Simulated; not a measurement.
# S_O in SrO (Fm-3m), charge +1, part 2 of 2

Wanted: the geometry of S_O at charge +1 in SrO (Fm-3m), and the states that it brings. We take a cell of 54 host atoms with 1 O taken out and 1 S put in.

Plane-wave PAW DFT, r2SCAN; relaxation and single points of a defect supercell at fixed charge in a uniform background.

So far: Set-up; Relaxation, r2SCAN.

**2. Relaxation, r2SCAN (continued)**

Level of this step: plane-wave PAW DFT, r2SCAN; relaxation of all atoms of a defect supercell at fixed charge in a uniform background; PAW set soft_1.

The steps of the relaxation:

```csv
step,energy less that of the first step (eV),largest force component (eV/Å)
1,0.0000,3.5233
2,-1.8879,0.3315
3,-1.6741,0.7821
4,-2.0580,0.1234
5,-2.0802,0.0181
6,-2.0802,0.0181
```

Relaxation step 3 was tried and not accepted.

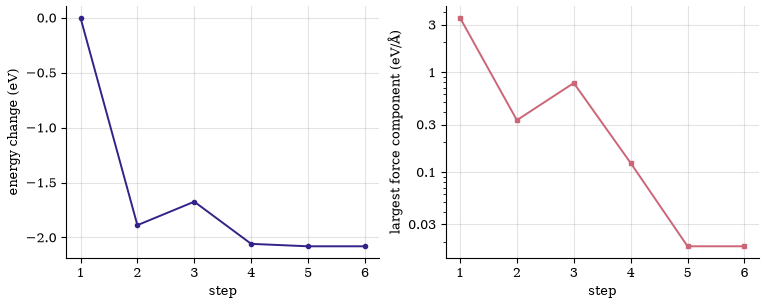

Energy and largest force along the relaxation.

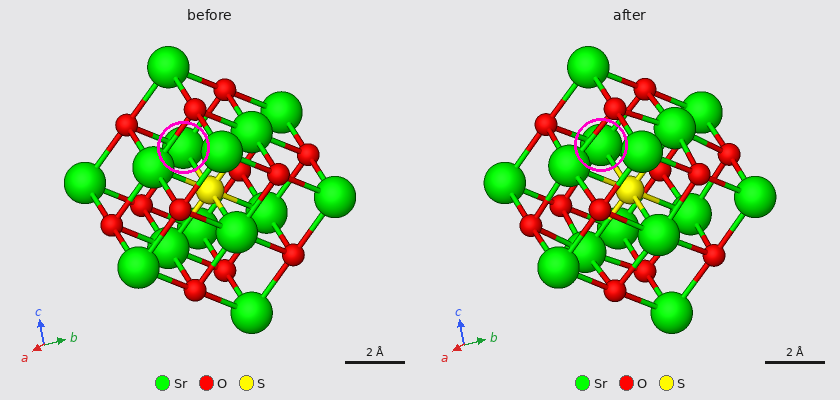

Before and after: the atoms that start within 5 Å of the centre. Sr27, which moves most, is ringed if it is among them.

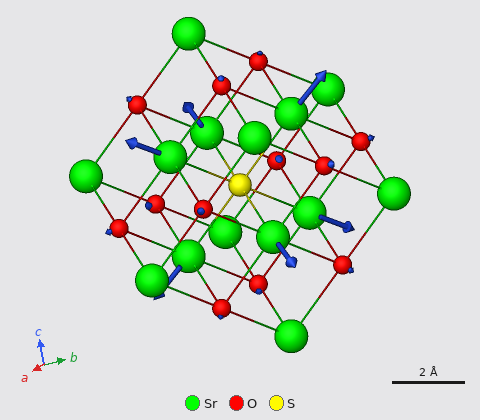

Displacements in the relaxation from the typed sites near the centre, exaggerated, the mean shift taken out; the longest in the cell stands for 0.18 Å.

The atoms that moved most (Å, from the sites as typed, ahead of the random displacement, the mean shift of all atoms taken out):

```csv
atom,dx,dy,dz,length
Sr27,-0.012,-0.003,-0.184,0.184
Sr33,0.184,-0.002,0.012,0.184
Sr43,-0.183,0.001,-0.012,0.183
Sr31,0.002,-0.183,-0.003,0.183
Sr45,-0.003,0.183,0.003,0.183
Sr49,0.011,0.004,0.182,0.183
O20,0.000,-0.045,0.002,0.045
O12,0.001,0.045,-0.003,0.045
```

The largest force component ends at 0.0181 eV/Å, within the tolerance of 0.02 eV/Å. The energy fell by 2.08 eV, counted from the randomly displaced start.

Neighbours of S52 at the end:

```csv
atom,distance (Å)
Sr49,2.763
Sr45,2.763
Sr27,2.763
Sr31,2.763
Sr33,2.763
Sr43,2.763
O36,3.666
O14,3.668
O48,3.673
O38,3.674
O54,3.674
O50,3.674
O22,3.677
O34,3.677
O16,3.678
O10,3.678
```

**3. Single point**

The relaxed structure is kept and the sampling changed to a 2×2×2 shifted mesh. This run also reports how far each state near the gap is spread, and the spin density at the nuclei.

The sampling is now a 2×2×2 shifted mesh.

qp1_M1.point/input.yaml reads:

```yaml
crystal:
  checkpoint: "../qp1_M1.relax.run"
  host: checkpoint
total_charge: 1
basis:
  ecutwfc: 500
  xc_grid: 2
hamiltonian:
  xc: r2scan
  pseudopotentials: { kind: paw, paw: { folder: soft_1 } }
kpoints:
  mp_grid: { grid: [2, 2, 2], shift: [0.5, 0.5, 0.5] }
magnetization:
  spin_polarized: true
  initial_magnetization: 1
  spin_locking: { lock_magnetization: hard }
scf:
  occupations: { method: fermi_dirac, width: 0.01 }
  max_iter: 100
output:
  forces: true
  eigenvalues: true
  charged_corrections:
    epsilon: 3.86
    static_epsilon: 21.43
    defect_position: [0.666667, 0.666667, 0.333333]
  eigenstates: { localisation: true }
  populations: true
  efg: {}
  band_densities: [{ bands: [v1, v1] }, { bands: [c1, c1] }]
  write_density: true
  write_potential: true
  volumetric_format: npy
  elf: true
checkpoint:
  read: "../qp1_M1.relax.run"
  write: "../qp1_M1.point.run"
  compress: false
  write_wavefunctions: false
  write_every: 100000
```

Launch:

```sh
$ dft run input.yaml --threads 4 --pin off --max-ram 15073MiB --backend cpu --events-out ev --progress --plain --runs-dir out
```

Numbers of over 12 decimals in the logs are rounded to 6 here.

What it wrote:

```text
[...]
crystal.checkpoint: the structure is that of <dir>, a `relax` run, at its step 6: its result, under r2scan at a charge of 1 e; 54 atoms read, 0 with a starting moment; crystal.structure_sha256 for this input is
Sr: output.efg is read without spin–orbit coupling, which moves field gradients at and beside such atoms by some per cent and up to a factor of two; PAW files take it under magnetization.noncollinear and magnetization.spin_orbit
[...]
Crystal: 54 atoms, lattice volume = 927.516 Å³
Basis set: ecut = 500 eV, 23505 PW (Γ), exchange–correlation on 160×160×160 points (8 copies of the dense FFT grid, shifted against one another)
Bands: 270, of which v1, the nominal top of the filled ones, is band 216 counted from 1 (215 counted from 0)
Symmetry: 1 space group operations
[...]
k-points: 4 of 8 (time reversal used)
[...]
Stability of the state it starts from, as read at its close in the collinear treatment: not read, because the mixer in use, unlike msr1, does not test its closes by its own steps (another_mixer); its run was given moments
Starting moments: Σ|m| = 1 μB on 54 of 54 sites; this step starts from the density that it was given
[...]
SCF iter   1: F=—  HF=-111775.775611 eV  |F-HF|=—  |Δ(HF+E_count)|=         —  Δρ=2.04e-3 (↑2.73e-4 ↓2.04e-3)  dr2=3.26e-2  dr2_τ=3.72e-4  dr2_m=8.70e-3  M=1.000 μB ∫|m|=1.194 μB  β_m=1.20  ethr=7.19e-6  ⟨swp⟩=13.2  Hψ=20521  notcnv=0  defer=30
[...]
spin=Collinear: Kerker preconditioning applied to the charge; magnetization (m = ρ↑ − ρ↓) channel mixes plain (no charge-response kernel on spin).
SCF iter   2: F=—  HF=-111775.783814 eV  |F-HF|=—  |Δ(HF+E_count)|=   8.20e-3  Δρ=1.57e-3 (↑7.00e-4 ↓1.57e-3)  dr2=4.81e-2  dr2_τ=1.50e-4  dr2_m=1.98e-3  M=1.000 μB ∫|m|=1.193 μB  β_m=1.20  ethr=7.19e-6  ⟨swp⟩=3.0  Hψ=4198  notcnv=0  defer=294  κ⁻¹=1.0e0(r=1)
[...]
SCF iter  16: F=-111775.782287 eV  HF=-111775.782287 eV  |F-HF|=1.46e-11  |Δ(HF+E_count)|=   1.05e-8  Δρ=5.68e-7 (↑4.81e-7 ↓5.68e-7)  dr2=6.53e-9  dr2_τ=7.72e-11  dr2_m=1.99e-10  M=1.000 μB ∫|m|=1.186 μB  ethr=4.80e-12  ⟨swp⟩=8.2  Hψ=12472  notcnv=0
SCF 1 converged in 16 iterations: F = -111775.782287 eV  dr2 = 6.53e-9
[...]
this state was not tested for a lower state beside it, because the mixer in use, unlike msr1, does not test its closes by its own steps (another_mixer; see scf.mixing.algorithm and scf.lower_state_search)
SCF converged after 16 iterations
Magnetization: 1.0000 μB (216.0000 up, 215.0000 down)
Absolute magnetization: 1.1842 μB (∫|ρ↑−ρ↓|, with the PAW one-centre terms)
[...]
Per-site moments (μB) at R_I (Å): [(-0.000644747, 1.053065), (0.047135, 1.003869), (-0.000645736, 1.053216), [... 51 left out ...]
Free energy (F): -111775.782287 eV
[...]
Internal energy: -111775.775490 eV  (E = F + TS)
E sigma→0 (E₀):  -111775.778888 eV
Entropy (-TS):   -0.006797 eV (-0.126 meV/atom)
Fermi energy:    7.544418 (↑ 9.562898, ↓ 7.544418) eV
[...]
--- Forces (eV/Å), atoms counted from 1 ---
  atom   1  Sr    -0.00394419    -0.04070797    -0.00896095
  atom   2  O      0.00476625    -0.00504541     0.03767236
  [... 11 atoms left out ...]
  atom  14  O     -0.01690135     0.00646958     0.01125670
  [... 12 atoms left out ...]
  atom  27  Sr     0.03078910    -0.00978907     0.01295220
  [... 3 atoms left out ...]
  atom  31  Sr    -0.04007948     0.01299654    -0.01168928
  [... 1 atom left out ...]
  atom  33  Sr    -0.01351854     0.03678220    -0.03670468
  [... 2 atoms left out ...]
  atom  36  O      0.01949530     0.00053513    -0.00863334
  [... 1 atom left out ...]
  atom  38  O      0.00722475    -0.01799798    -0.00511059
  [... 4 atoms left out ...]
  atom  43  Sr     0.00519758    -0.03667735     0.03051650
  [... 1 atom left out ...]
  atom  45  Sr     0.04076181    -0.01012442     0.01115814
  [... 3 atoms left out ...]
  atom  49  Sr    -0.03085359     0.00811369    -0.00374290
  [... 2 atoms left out ...]
  atom  52  S      0.00060278    -0.00081614    -0.00068180
  [... 2 atoms left out ...]
  max |Σ_I F_I| component: 4.10e-3 eV/Å
--- PAW observables at the nuclei: V_zz in 10²¹ V/m², potentials from the cell's mean, atoms counted from 1 ---
  [... 26 lines on atoms farther from the defect left out ...]
  atom  14  O  V_zz =    +1.220124   η = 0.3554   by run symmetry: allowed
            electrostatic potential = -625.949674 V   contact ρ = 2156.007148 e/Å³   contact ρ_s (e/Å³): all electrons +0.054834, valence +0.151166
  [... 24 lines on atoms farther from the defect left out ...]
  atom  27  Sr V_zz =    -4.188276   η = 0.0141   by run symmetry: allowed
[...]
atom  31  Sr V_zz =    -4.300426   η = 0.0354   by run symmetry: allowed
[...]
atom  33  Sr V_zz =    -4.204067   η = 0.0365   by run symmetry: allowed
[...]
atom  36  O  V_zz =    +1.231729   η = 0.3547   by run symmetry: allowed
[...]
atom  38  O  V_zz =    +0.834908   η = 0.4609   by run symmetry: allowed
[...]
atom  43  Sr V_zz =    -4.203870   η = 0.0331   by run symmetry: allowed
[...]
atom  45  Sr V_zz =    -4.305060   η = 0.0279   by run symmetry: allowed
[...]
atom  49  Sr V_zz =    -4.144510   η = 0.0177   by run symmetry: allowed
[...]
atom  52  S  V_zz =    -3.662443   η = 0.5532   by run symmetry: allowed
[...]
--- Charged-cell corrections in eV (Makov–Payne, q = +1.000 e, ε = 3.860 of the electrons, 21.430 with the ions) ---
[...]
E_corr1          = +0.552417  (monopole, q²α_M/2εL)
  F Makov-Payne    = n/a  (the rows are of the electrons' constant alone; dft place-levels tells what screens the charge)
[...]
--- Band table (eV; the first three rows and the last of 8) ---
[...]
[... further k-points left out ...]
--- Löwdin populations: 54 sites ---
  site symbol       q [e]    m [muB]
     0     Sr      8.3277    -0.0014
     1      O      7.3558     0.0500
  [... 11 atoms left out ...]
    13      O      7.3393     0.0637
  [... 12 atoms left out ...]
    26     Sr      8.3346    -0.0012
  [... 3 atoms left out ...]
    30     Sr      8.3359    -0.0013
  [... 1 atom left out ...]
    32     Sr      8.3350    -0.0013
  [... 2 atoms left out ...]
    35      O      7.3389     0.0645
  [... 1 atom left out ...]
    37      O      7.3466     0.0504
  [... 4 atoms left out ...]
    42     Sr      8.3350    -0.0013
  [... 1 atom left out ...]
    44     Sr      8.3358    -0.0013
  [... 3 atoms left out ...]
    48     Sr      8.3346    -0.0012
  [... 2 atoms left out ...]
    51      S      7.2078     0.1911
  [... 2 atoms left out ...]
  spilling = 0.017700 (of n_electrons = 431.000000)
--- Band densities, each state counted as filled ---
  window                                       electrons  max residual (eV)  cut levels
  bands: [v1, v1]                    1.000000 + 1.000000             2.9e-6           1
  bands: [c1, c1]                    1.000000 + 1.000000             1.2e-4           0
```

Run time: 7.2 min. Hardware: 4 threads of Arm Neoverse V1, shared host; peak memory 6.4 GiB; 26 min of CPU time.

Under r2SCAN at a 2×2×2 shifted mesh the largest force component on this structure is 0.04 eV/Å.

States next to the filling edge at the first k-point, on the run's own zero (eigenstates.tsv). The participation number counts the atoms that a state is spread over, of 54; bands count from 0.

```csv
spin,band,energy (eV),occupation,participation,largest share on,share
down,208,7.462,1.00,19.1,O28,0.08
down,209,7.470,1.00,20.6,O18,0.08
down,210,7.472,1.00,20.9,O4,0.08
down,211,7.477,1.00,12.3,S52,0.22
down,212,7.510,0.97,22.9,S52,0.09
down,213,7.514,0.95,22.5,S52,0.08
down,214,7.593,0.01,20.6,S52,0.14
down,215,7.607,0.00,16.9,S52,0.17
down,216,11.845,0.00,49.1,Sr31,0.03
down,217,11.850,0.00,49.2,Sr27,0.03
down,218,11.923,0.00,47.6,S52,0.04
up,210,7.412,1.00,19.6,O44,0.09
up,211,7.420,1.00,22.8,O26,0.08
up,212,7.423,1.00,20.0,O26,0.09
up,213,7.428,1.00,27.2,S52,0.06
up,214,7.505,1.00,24.1,O18,0.06
up,215,7.506,1.00,22.6,O18,0.06
up,216,11.843,0.00,49.0,Sr31,0.03
up,217,11.847,0.00,49.1,Sr27,0.03
up,218,11.922,0.00,47.5,S52,0.04
up,219,12.310,0.00,48.1,Sr27,0.03
up,220,12.315,0.00,48.2,Sr31,0.03
```

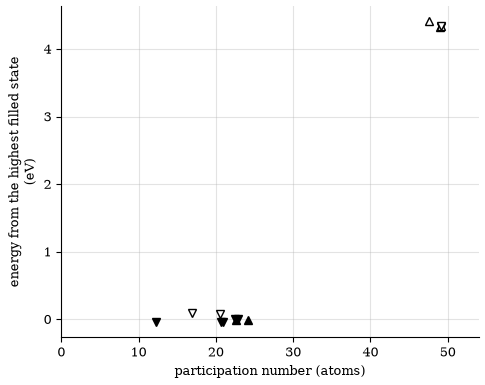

States next to the filling edge at the first k-point: energy against spread. Filled marks are occupied, open marks empty; triangles up and down are the spins.

Valence electrons by atom (Löwdin), nearest atoms first, with the excess over far atoms of the same element, which can also hold differences between inequivalent host sites (the log counts sites from 0):

```csv
atom,distance from the centre (Å),electrons,excess
S52,0.01,7.208,-
Sr43,2.76,8.335,0.008
Sr31,2.76,8.336,0.009
Sr49,2.76,8.335,0.008
Sr27,2.77,8.335,0.008
Sr45,2.77,8.336,0.009
Sr33,2.77,8.335,0.008
O14,3.66,7.339,-0.021
```

The largest moments in the atoms' spheres: S52 0.15, O36 0.06, O14 0.06, O38 0.05, O48 0.05, O2 0.05 μB.

Contact couplings A = (2/3) μ0 ge μB gN μN ρs / (2S h), for each element's most abundant magnetic isotope:

```csv
atom,isotope,distance from the centre (Å),contact spin density (e/Å³),A (MHz)
S52,33S,0.01,0.211,10.7
O36,17O,3.67,0.0555,-5.0
O14,17O,3.66,0.0548,-4.9
O38,17O,3.67,0.0431,-3.9
O48,17O,3.68,0.0429,-3.9
O2,17O,5.19,0.0411,-3.7
O30,17O,5.20,0.0406,-3.6
O8,17O,5.20,0.0382,-3.4
O24,17O,5.20,0.0376,-3.4
Sr5,87Sr,7.74,-0.116,3.3
```

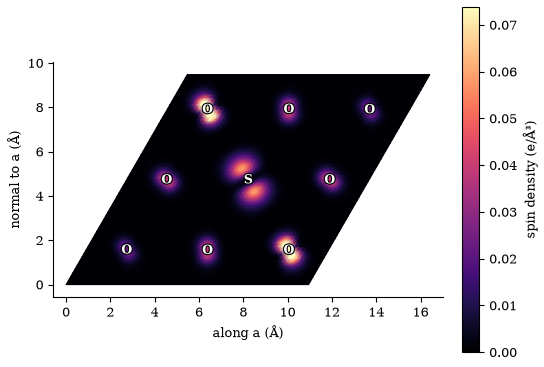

Spin density in the ac plane at fractional y = 0.667, through the centre, with atoms of O and S within 0.45 Å of it.

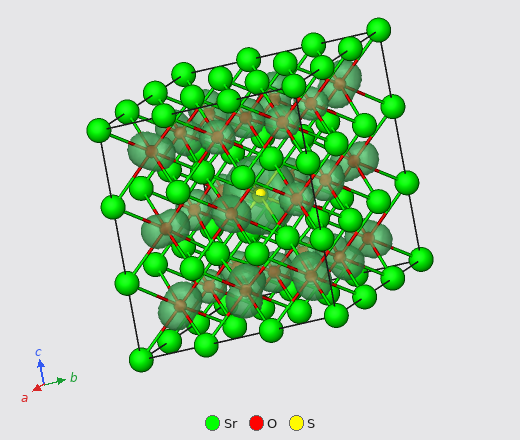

Surface of spin density = 0.0059 e/Å³, which holds about 70 % of the integral of its size. Bonds to atoms that aren't drawn are left out.

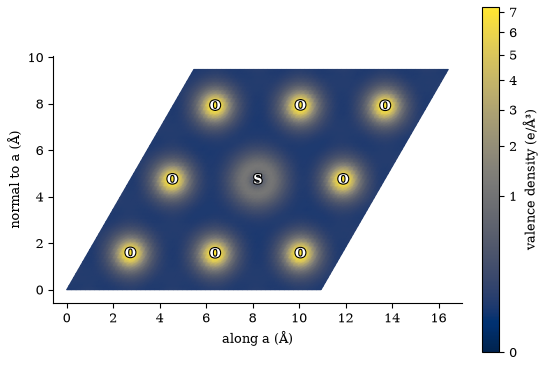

Valence density in the ac plane at fractional y = 0.667, through the centre, with atoms of O and S within 0.45 Å of it. It is the smooth field of the valence electrons, not physical close to the nuclei. The colour scale is stretched toward low values.

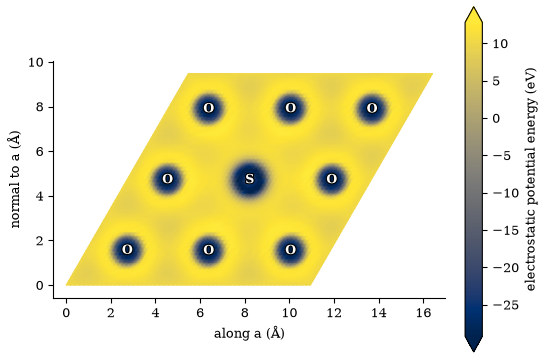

Electrostatic potential energy in the ac plane at fractional y = 0.667, through the centre, with atoms of O and S within 0.45 Å of it. With pseudopotentials it is smooth inside the atoms' cores, unlike the true potential.

From the caveats of place-levels on the r2SCAN run of this state at a 2×2×2 shifted mesh, each cut to its opening words:

- charge +1 (1 μB): it parts from the run at its places by a charge that spreads by about 3.1 Å along one vector (1.5 Å or more is wide), by its potential at epsilon 3.86, taken [...]
- charge +1 (1 μB): a band-filling correction moves a carrier to the host's band edge, which changes its energy by -0.143 eV
- charge +1 (1 μB): its alignment with the host at atomic sites is doubtful: the cell is too small to show whether the defect's potential has decayed: take a larger one
- charge +1 (1 μB): flagged: stability check not made

**4. Results**

* charge: +1
* total moment: 1.00 μB, locked in the input
* energy gained in the first finished relaxation of this state as set up: 2.08 eV, from the randomly displaced start
* largest displacement from the ideal sites: 0.18 Å
* neighbours of S52: Sr 2.76, Sr 2.76, Sr 2.76, Sr 2.76, Sr 2.76, Sr 2.76 Å
* move of S52 off its site: 0.00 Å
* states at the filling edge: filled in part
* largest moment in an atom's sphere: 0.15 μB on S52

At charge +1 the cell relaxes by 2.08 eV from its start (a figure that depends in part on that start) in its first finished relaxation; after the last one (r2SCAN) atoms stand up to 0.18 Å from the ideal sites. place-levels (r2SCAN) holds charge +1 at 1 μB, and puts (+1/0) at 0.00 eV (with band filling) above the valence top, with a gap of 3.80 eV. The energy fell by 2.080 eV from the randomly displaced start; against the sites as typed, Sr27 ends farthest off, by 0.18 Å, once the mean shift is taken out. Against a neutral run at the same places, place-levels reads the difference in charge as wide (3.10 Å where it is widest against the cell, wide from 1.55 Å); the carrier so read can be that of either run. Under r2SCAN at a 2×2×2 shifted mesh, some levels at the filling edge are filled in part, under a smearing of 0.01 eV. Under r2SCAN at a 2×2×2 shifted mesh, the place-levels run that reads this state adds a band-filling term of -0.14 eV, which it does where it finds carriers beyond a band edge of the host. Keep in mind: r2SCAN makes the gap too small and tends to spread out bound carriers.

[Logs are printed without paths, hosts, clocks, repeated set-up lines and the standing remarks that a program may print on its own settings, such as how far it seeks lower states.]

[Hosts, paths, dates, database ids (printed as entryN), source tags and the programs' standing remarks are cut or masked in the printed files.]

[A defect's name tells the site on which it was built; relaxed atoms can leave that site.]

[For some hosts the program warned that the k-mesh of the response run may be too coarse for force constants and the static dielectric constant; such warnings are not shown here.]
